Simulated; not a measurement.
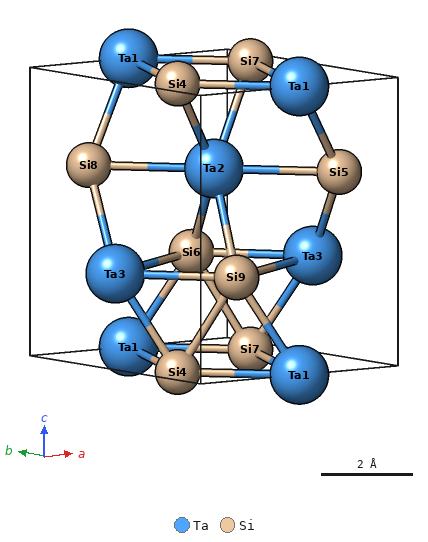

The structure as given in the input (ball-and-stick view of the cell of the calculation, seen at an oblique angle; atoms are numbered from 1 in the order of the input). An atom can appear more than once, as a periodic image.

Optical-spectrum calculation, with input and output: TaSi2

System: TaSi2 (P6₄22, 9 atoms in the cell).
Method: DFT LDA, scalar-relativistic, plane waves, PAW, no spin polarisation.

The structure derives from an entry of the Crystallography Open Database. It belongs to a series of runs on one base structure; here: independent-particle dielectric function. Figures and captions count atoms from 1; the log counts them from 0 in places.

**Input**
```yaml
crystal:
  lattice:
    - [4.7300777262, 0.0, 0.0]
    - [-2.3650388631, 4.0963674728, 0.0]
    - [0.0, 0.0, 6.5251732889]
  atoms:
    - { symbol: Ta, position: [0.5, 0.0, 0.0] }
    - { symbol: Ta, position: [0.5, 0.5, 0.6666666667] }
    - { symbol: Ta, position: [0.0, 0.5, 0.3333333333] }
    - { symbol: Si, position: [0.1598341593, 0.3196683186, 0.0] }
    - { symbol: Si, position: [0.8401658407, 0.1598341593, 0.6666666667] }
    - { symbol: Si, position: [0.6803316814, 0.8401658407, 0.3333333333] }
    - { symbol: Si, position: [0.8401658407, 0.6803316814, 0.0] }
    - { symbol: Si, position: [0.1598341593, 0.8401658407, 0.6666666667] }
    - { symbol: Si, position: [0.3196683186, 0.1598341593, 0.3333333333] }
basis:
  ecutwfc: 420
kpoints:
  mp_grid: { grid: [12, 12, 6] }
hamiltonian:
  xc: lda
scf:
  occupations: { method: fermi_dirac, width: 0.15 }
  n_extra_bands: 36
output:
  eigenvalues: true
  optics: { e_range: [0, 14], sigma: 0.1, nscf_kmesh: { grid: [12, 12, 10] } }
checkpoint:
  read: start.run
  write: ck
  compress: false
  write_wavefunctions: false
  write_every: 100000
```

Run as:
```bash
dft run input.yaml --threads 4 --pin off --max-ram 12288MiB --backend cpu --events-out ev --progress --plain --runs-dir out
```

**Output**
```
scf.n_extra_bands = 36 over 32 filled bands (N_el = 63.0): the run solves 68 bands
Engine: dft, x86_64-unknown-linux-gnu
Pseudopotentials: kind: paw
Pseudopotential: Ta, paw, valence charge 13, recommended cutoff 420 eV (normal), Ta.paw
Pseudopotential: Si, paw, valence charge 4, recommended cutoff 420 eV (normal), Si.paw
Functional definition: SPW92
  exchange = slater_x
  correlation = pw_c
Crystal: 9 atoms, lattice volume = 126.433 Å³
Basis set: ecut = 420 eV, 2499 PW (Γ)
Bands: 68, of which v1, the nominal top of the filled ones, is band 32 counted from 1 (31 counted from 0)
Symmetry: 12 space group operations
Space group: P6422 (ITA 181), of the structure as read, at distance tolerance 5.0e-5 Å
k-points: 76 of 864 (time reversal used)
Non-local potential: Ta, projectors of the file, l = 0: 3, l = 1: 2, l = 2: 2, l = 3: 1
Non-local potential: Si, projectors of the file, l = 0: 2, l = 1: 2, l = 2: 2
PAW form: soft (Blöchl's): semilocal exchange-correlation on the pseudo side does not see the compensation charge
PAW frozen core: Ta, regenerated for the run's functional, and the local potential with it (the file was generated under x = pbe(κ = 0.804, μ = 0.2195149727645171), c = pbe(β = 0.06672455060314922))
PAW frozen core: Si, regenerated for the run's functional, and the local potential with it (the file was generated under x = pbe(κ = 0.804, μ = 0.2195149727645171), c = pbe(β = 0.06672455060314922))
PAW one-centre angular grid: Ta, 590 points (default); XC on 64 Gauss nodes
PAW one-centre angular grid: Si, 110 points (default); XC on 64 Gauss nodes
Initial density: read from a saved state, or passed on in memory by an earlier SCF of this step, an earlier step, the calling program or the single point that the run made first
Initial wavefunctions: pseudopotential atomic-orbital guess
Functional: x = slater, c = lda
iter 1 solved again at ethr=8.43e-8 eV; its pass at ethr=3.10e-3 eV (dr2=5.31e-5 eV) is discarded
SCF iter   1: F=—  HF=-32704.950370 eV  |F-HF|=—  |Δ(HF+E_count)|=         —  Δρ=4.26e-7  dr2=1.66e-10  ethr=8.43e-8  ⟨swp⟩=4.6  Hψ=37897  notcnv=0  defer=1
eigensolver tolerance schedule: the retry pair's looser diagonalisation over-reported the residual by 319006.10 of it (diagonalisation noise at an unbounded share of the residual, at the tolerance the schedule requests for it); recorded, not acted on — ethr = c·dr2/N_el stays at c = 1.0e-1
preconditioner: auto → Kerker (q_TF=auto, 2.429 Å⁻¹)  [metal: Δε(μ)=0.025 eV  Ē_g=12.520 eV  σ=0.150 eV  W_gap=0.04  n_scr=22 (ndim 8)  ℏωp=20.6 eV  f_vac=0.000  D(μ)=2.95/eV (n_scr^D=22)]
SCF iter   2: F=—  HF=-32704.950380 eV  |F-HF|=—  |Δ(HF+E_count)|=   9.21e-6  Δρ=1.88e-7  dr2=2.78e-11  ethr=1.00e-12  ⟨swp⟩=3.7  Hψ=10426  notcnv=0
SCF iter   3: F=—  HF=-32704.950380 eV  |F-HF|=—  |Δ(HF+E_count)|=  1.82e-11  Δρ=1.29e-7  dr2=1.40e-11  ethr=1.00e-12  ⟨swp⟩=1.0  Hψ=4919  notcnv=0
iter 4 did not close the SCF: its close was put off for the readings that it lacked (scf_convergence_deferred on its scf_iter line)
SCF iter   4: F=-32704.950380 eV  HF=-32704.950380 eV  |F-HF|=3.64e-12  |Δ(HF+E_count)|=    0.00e0  Δρ=6.69e-8  dr2=4.23e-12  ethr=1.00e-12  ⟨swp⟩=1.0  Hψ=4919  notcnv=0
iter 5 did not close the SCF: its close was put off for the readings that it lacked (scf_convergence_deferred on its scf_iter line)
SCF iter   5: F=-32704.950380 eV  HF=-32704.950380 eV  |F-HF|=3.64e-12  |Δ(HF+E_count)|=  3.64e-12  Δρ=4.78e-8  dr2=2.20e-12  ethr=1.00e-12  ⟨swp⟩=1.0  Hψ=4919  notcnv=0
iter 6 did not close the SCF: its close was put off for the readings that it lacked (scf_convergence_deferred on its scf_iter line)
SCF iter   6: F=-32704.950380 eV  HF=-32704.950380 eV  |F-HF|=3.64e-12  |Δ(HF+E_count)|=  3.64e-12  Δρ=2.63e-8  dr2=6.44e-13  ethr=1.00e-12  ⟨swp⟩=1.0  Hψ=4919  notcnv=0
iter 7 did not close the SCF: its close was put off for the readings that it lacked (scf_convergence_deferred on its scf_iter line)
SCF iter   7: F=-32704.950380 eV  HF=-32704.950380 eV  |F-HF|=0.00e0  |Δ(HF+E_count)|=  1.82e-11  Δρ=1.22e-8  dr2=1.37e-13  ethr=1.00e-12  ⟨swp⟩=1.0  Hψ=4930  notcnv=0
SCF iter   8: F=-32704.950380 eV  HF=-32704.950380 eV  |F-HF|=1.82e-11  |Δ(HF+E_count)|=    0.00e0  Δρ=7.59e-9  dr2=5.38e-14  ethr=1.00e-12  ⟨swp⟩=4.4  Hψ=15149  notcnv=0
SCF 1 converged in 8 iterations: F = -32704.950380 eV  dr2 = 5.38e-14
  greatest PAW one-centre occupation: 1.000 electrons in one spin orbital (limit 2), on the Ta atom at site 2 (counted from 0), in its partial waves of l = 0
```

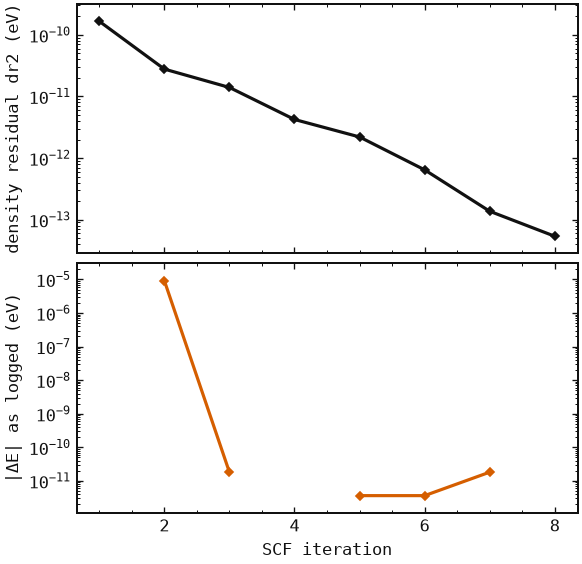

Convergence of the self-consistent field: density residual dr2 and size of the energy change against the SCF iteration. The residual falls at every step.

```
NSCF: frozen V_eff on 114 k-points
Optics k sum: 0 of 114 k-points
Optics k sum: 6 of 114 k-points
Optics k sum: 12 of 114 k-points
Optics k sum: 18 of 114 k-points
Optics k sum: 23 of 114 k-points
Optics k sum: 29 of 114 k-points
Optics k sum: 35 of 114 k-points
Optics k sum: 40 of 114 k-points
Optics k sum: 46 of 114 k-points
Optics k sum: 52 of 114 k-points
Optics k sum: 57 of 114 k-points
Optics k sum: 63 of 114 k-points
Optics k sum: 69 of 114 k-points
Optics k sum: 75 of 114 k-points
Optics k sum: 80 of 114 k-points
Optics k sum: 86 of 114 k-points
Optics k sum: 92 of 114 k-points
Optics k sum: 97 of 114 k-points
Optics k sum: 103 of 114 k-points
Optics k sum: 109 of 114 k-points
Optics k sum: 114 of 114 k-points
Optics k sum: 0 of 114 k-points
Optics k sum: 6 of 114 k-points
Optics k sum: 12 of 114 k-points
Optics k sum: 18 of 114 k-points
Optics k sum: 23 of 114 k-points
Optics k sum: 29 of 114 k-points
Optics k sum: 35 of 114 k-points
Optics k sum: 40 of 114 k-points
Optics k sum: 46 of 114 k-points
Optics k sum: 52 of 114 k-points
Optics k sum: 57 of 114 k-points
Optics k sum: 63 of 114 k-points
Optics k sum: 69 of 114 k-points
Optics k sum: 75 of 114 k-points
Optics k sum: 80 of 114 k-points
Optics k sum: 86 of 114 k-points
Optics k sum: 92 of 114 k-points
Optics k sum: 97 of 114 k-points
Optics k sum: 103 of 114 k-points
Optics k sum: 109 of 114 k-points
Optics k sum: 114 of 114 k-points
Optics k sum: 0 of 114 k-points
Optics k sum: 6 of 114 k-points
Optics k sum: 12 of 114 k-points
Optics k sum: 18 of 114 k-points
Optics k sum: 23 of 114 k-points
Optics k sum: 29 of 114 k-points
Optics k sum: 35 of 114 k-points
Optics k sum: 40 of 114 k-points
Optics k sum: 46 of 114 k-points
Optics k sum: 52 of 114 k-points
Optics k sum: 57 of 114 k-points
Optics k sum: 63 of 114 k-points
Optics k sum: 69 of 114 k-points
Optics k sum: 75 of 114 k-points
Optics k sum: 80 of 114 k-points
Optics k sum: 86 of 114 k-points
Optics k sum: 92 of 114 k-points
Optics k sum: 97 of 114 k-points
Optics k sum: 103 of 114 k-points
Optics k sum: 109 of 114 k-points
Optics k sum: 114 of 114 k-points
SCF converged after 8 iterations
Free energy (F): -32704.950380 eV
Harris-Foulkes:  -32704.950380 eV  (|F-HF|=1.82e-11)
Internal energy: -32704.742220 eV  (E = F + TS)
E sigma→0 (E₀):  -32704.846300 eV
Entropy (-TS):   -0.208160 eV (-23.129 meV/atom)
Fermi energy:    15.400840 eV
--- Per-component energies (eV) ---
  E_band       = -240.448512
  E_kinetic    = 1372.000870
  E_local      = -2315.450637  (includes V_loc(G=0)·N_el)
  E_nonlocal   = 221.852331
  E_hartree    = 885.786892
  E_xc         = -994.916922
  E_vxc        = -915.230936  (∫ρ·V_xc dr)
  E_paw        = -27365.651029  (= ΣΔE_a)
  E_vpaw       = -375.194400  (= ΣTr[D̂ρ^β])
  E_aug_tail   = 0.000484  (compensation charges beyond the density's cutoff)
  E_ewald      = -4509.646902
  E_core_change = 1.282693  (= ΣΔE_core)
  E_smearing   = -0.208160  (= −TS)
  E_closure    = -0.000000  (closes the sum)
  Σ components = -32704.950380   (vs F -32704.950380, Δ=0.00e0)
--- Band table (eV; the first three rows and the last of 76) ---
  k-point 0: bands = ["-52.0885", "-52.0708", "-52.0708", "-18.8185", "-18.8185", "-18.8029", "-18.7414", "-18.7414", "-18.6355", "-18.6339", "-18.6143", "-18.6143", "1.8989", "5.2573", "5.2573", "8.7688", "9.4827", "9.4827", "9.5101", "9.5101", "10.5998", "11.4796", "11.4796", "11.8705", "12.8517", "12.8517", "12.9266", "12.9266", "13.0508", "13.1818", "13.1818", "13.9921", "16.1129", "18.5282", "18.5282", "18.9753", "19.0717", "19.0840", "19.4190", "19.4190", "19.5802", "19.5802", "19.9671", "20.2080", "20.2080", "20.6785", "20.6785", "21.0806", "21.4304", "21.4304", "21.7082", "23.4269", "23.6884", "23.6884", "25.3596", "25.3596", "27.2652", "27.7634", "27.7634", "28.6245", "28.6245", "29.0984", "29.3547", "29.3547", "29.5673", "29.7143", "29.7143", "30.2277"]
  k-point 1: bands = ["-52.0878", "-52.0746", "-52.0676", "-18.8475", "-18.7978", "-18.7816", "-18.7468", "-18.7394", "-18.6435", "-18.6359", "-18.6346", "-18.5938", "2.0105", "4.3807", "6.1202", "8.8623", "9.2293", "9.3724", "9.8430", "9.8589", "10.5823", "10.6084", "11.2409", "11.5613", "12.7103", "13.0074", "13.0916", "13.1403", "13.2244", "13.3089", "13.6770", "13.9470", "16.4949", "17.8631", "18.5195", "18.8959", "19.0647", "19.1531", "19.3529", "19.5007", "19.5324", "19.7381", "19.8427", "19.8489", "20.6723", "20.6991", "20.7226", "20.8092", "21.1457", "22.1598", "22.3968", "22.7576", "23.6887", "23.8032", "24.3067", "25.1713", "27.1976", "27.7578", "28.2118", "28.3709", "28.8315", "29.0327", "29.0937", "29.2028", "29.6365", "29.8738", "30.2377", "30.4141"]
  k-point 2: bands = ["-52.0857", "-52.0787", "-52.0656", "-18.8660", "-18.7836", "-18.7513", "-18.7468", "-18.7405", "-18.6664", "-18.6462", "-18.6411", "-18.5793", "2.3392", "3.5630", "6.8907", "9.0455", "9.1297", "9.4693", "9.4974", "10.1596", "10.5220", "10.5945", "10.7190", "10.9350", "12.6225", "12.8689", "13.0053", "13.0800", "13.4461", "13.4943", "13.8428", "15.1266", "17.0571", "17.9982", "18.1585", "18.5672", "18.9341", "19.0039", "19.1845", "19.5018", "19.5345", "19.7012", "19.8759", "20.0474", "20.1831", "20.3528", "20.8732", "20.9642", "21.1147", "22.0230", "22.4793", "23.1113", "23.3594", "23.9778", "24.2471", "25.2141", "27.0055", "27.6532", "27.7199", "28.2486", "28.4650", "28.7827", "29.0657", "29.1538", "29.6523", "29.7399", "29.8402", "30.2771"]
  k-point 75: bands = ["-52.0824", "-52.0737", "-52.0737", "-18.8562", "-18.8370", "-18.8370", "-18.7143", "-18.7143", "-18.6637", "-18.6168", "-18.6168", "-18.5967", "4.9178", "4.9178", "5.4556", "6.3129", "6.3129", "7.4054", "10.1122", "10.4858", "10.4858", "10.8837", "12.5896", "12.5896", "12.8646", "12.8646", "12.8881", "13.0503", "14.6498", "14.6498", "15.2496", "15.2496", "16.3594", "17.0365", "17.0365", "17.7724", "18.3450", "18.3450", "18.9866", "19.0387", "19.0387", "19.0954", "19.6925", "20.2286", "20.2286", "21.2260", "21.2260", "21.5933", "22.0980", "22.3169", "22.3271", "22.3271", "23.3879", "23.3879", "25.4998", "26.6653", "26.6653", "26.9005", "26.9005", "27.7944", "28.1540", "28.1540", "28.4884", "28.6912", "29.3352", "29.3352", "29.5072", "29.6749"]
```

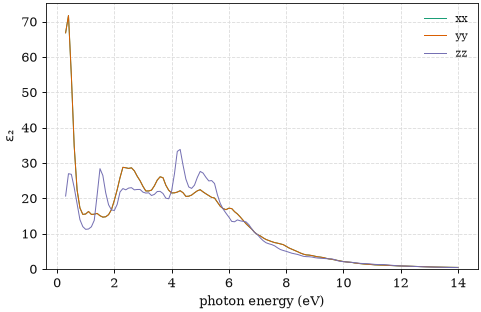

Imaginary part of the dielectric function from interband transitions of independent particles. Its largest value, about 57 on average over the axes, is at 0.4 eV.

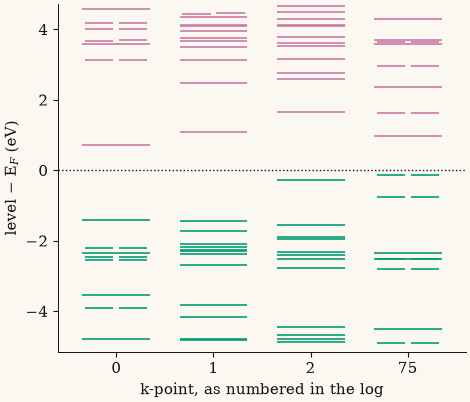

Kohn–Sham levels near the Fermi level (dotted) at the few k-points that the log prints; levels within 0.02 eV of each other stand side by side. The system is metallic on the full mesh.

**Key numbers**

| quantity | value |
| --- | --- |
| outcome | converged |
| space group (tolerance 0.01 Å) | P6₄22 (181) |
| electrons treated | 63 |
| free energy | −32704.9504 eV |
| Fermi energy | 15.401 eV |
| gap on the k-point mesh | none (metallic) |
| hardware | 4 threads of AMD EPYC (Zen 5), 32 GiB of memory available, shared host |
| wall time | 1.9 min (CPU time 7.6 min) |
| peak memory | 3.5 GiB |

**Notes**

Results for this metal are sensitive to the k-point mesh. Warnings of the run: the optical spectrum is taken on partly filled bands. Spin–orbit coupling is left out, which matters for Ta.
